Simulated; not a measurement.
Run report: CuN$_{2}$H$_{4}$, single-point calculation

System: CuN$_{2}$H$_{4}$ (Cu(NH2)2), multiplicity 2.
Method: UKS CAM-B3LYP-d3bj/def2-SVP.

Some settings of this run were made unusual or wrong on purpose. The geometry comes from this level: r2SCAN-D4/def2-TZVP. Figures and captions count atoms from 1; the log counts them from 0 in places.

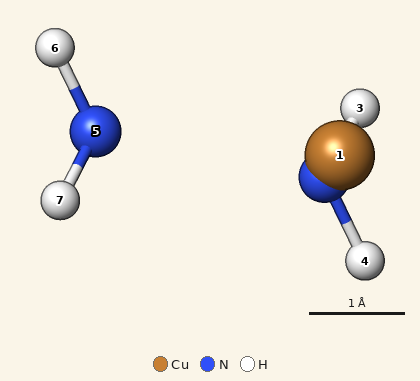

**Figure 1.** The structure (ball-and-stick view, seen at a tilt; atoms are numbered from 1 in the order of the input). Sticks mark near contacts.

Input
```yaml
crystal:
  periodic: [false, false, false]
  atoms:
    - {symbol: Cu, position_ang: [0.004788, 0.277446, 1.772077]}
    - {symbol: N, position_ang: [0.004788, -0.022554, 1.772077]}
    - {symbol: H, position_ang: [0.639381, 0.494153, 2.366159]}
    - {symbol: H, position_ang: [-0.629023, -0.554449, 2.353512]}
    - {symbol: N, position_ang: [-0.004049, 0.022591, -1.772076]}
    - {symbol: H, position_ang: [0.627693, 0.554241, -2.355912]}
    - {symbol: H, position_ang: [-0.640520, -0.494623, -2.363754]}
basis:
  gaussian: {orbitals: def2-SVP}
magnetization: {spin_polarized: true, initial_magnetization: 1}
hamiltonian: {xc: {name: CAM-B3LYP}, dispersion: d3bj}
scf: {lower_state_search: off}
output: {forces: true}
```

Command:
```bash
dft run in.yaml --threads 4 --pin off --events-out ev --progress --plain --max-ram 3916MiB
```

Output
```
Functional definition: CAM-B3LYP
  name "CAM-B3LYP"
  cite "Yanai, Tew & Handy, Chem. Phys. Lett. 393, 51 (2004) doi:10.1016/j.cplett.2004.06.011"
  cite "Iikura, Tsuneda, Yanai & Hirao, J. Chem. Phys. 115, 3540 (2001) doi:10.1063/1.1383587"
  cite "Becke, Phys. Rev. A 38, 3098 (1988) doi:10.1103/PhysRevA.38.3098"
  cite "Lee, Yang & Parr, Phys. Rev. B 37, 785 (1988) doi:10.1103/PhysRevB.37.785"
  cite "Vosko, Wilk & Nusair, Can. J. Phys. 58, 1200 (1980) doi:10.1139/p80-159"
  parameter alpha = 0.19
  parameter beta = 0.46
  parameter omega = 0.33/bohr
  parameter ac = 0.81
  # Exact exchange under (alpha + beta erf(omega r))/r, Becke's under what is left of 1/r.
  exchange = (1 - alpha - beta)*b88_x + beta*b88_x_sr(omega) + alpha*exact_x + beta*exact_x_lr(omega)
  correlation = (1 - ac)*vwn5_c + ac*lyp_c
these checks for a lower state are left out or cut short: stability, starts, cluster_reference, orbital_swaps, neighbouring_geometries, increment
845 factors; integrals over basis functions are off by at most 3.2e-4 eV
182 factors; integrals over basis functions are off by at most 9.0e-6 eV
mean field evaluation 1: about -45813.2398 eV, gradient 7.1e1 eV
mean field evaluation 2: about -45707.9702 eV, gradient 8.6e1 eV
mean field evaluation 4: about -45820.6784 eV, gradient 3.3e1 eV
mean field evaluation 8: about -45828.5517 eV, gradient 9.6e0 eV
mean field evaluation 16: about -45829.7285 eV, gradient 5.2e-2 eV
mean field evaluation 32: about -45829.7286 eV, gradient 2.0e-5 eV
mean field -45829.72864404 eV, -1684.2114631625 hartree, gradient 5.3e-6 eV, S^2 0.752732; 0 other end points of the search recorded, 0 dependent functions left out
the calculation of the forces begins
reference -45829.72877583 eV, -1684.2114680058 hartree; 24, 23 occupied and 55, 56 virtual orbitals, 845 factors
Total energy: -45829.79533833 eV, -1684.2139141328 hartree
Atom 0 at     0.004788     0.277446     1.772077 Å, force   -36.400809 13395.029931   -45.335026 eV/Å
Atom 1 at     0.004788    -0.022554     1.772077 Å, force     6.183985 -13396.832075    -5.581319 eV/Å
Atom 2 at     0.639381     0.494153     2.366159 Å, force    41.561949    13.930954    39.842164 eV/Å
Atom 3 at    -0.629023    -0.554449     2.353512 Å, force   -11.320704   -12.209943    11.233944 eV/Å
Atom 4 at    -0.004049     0.022591    -1.772076 Å, force    -0.126331     0.208192     1.546864 eV/Å
Atom 5 at     0.627693     0.554241    -2.355912 Å, force     0.380666     0.207019    -0.877455 eV/Å
Atom 6 at    -0.640520    -0.494623    -2.363754 Å, force    -0.278756    -0.334078    -0.829171 eV/Å
Dipole moment:     0.151593     0.504524    -0.296184 e Å
Checks for a lower state left out: stability, starts, cluster_reference, orbital_swaps, neighbouring_geometries, increment
```

Outcome

- outcome: converged
- total energy: −45829.7953 eV
- mean-field energy: −45829.7288 eV
- dispersion energy: −0.0666 eV
- ⟨S²⟩: 0.753
- largest force (length of the vector): 13396.835 eV/Å
- dipole moment: 2.90 D
- hardware: 4 threads of Intel Xeon, 15 GiB of memory available, shared host
- wall time: 0.85 s (CPU time 2.7 s)
- peak memory: 0.17 GiB

What went wrong

This input holds a deliberate fault: two atoms are placed far too close. The program still converged, but the numbers can't be taken as results for the intended system.
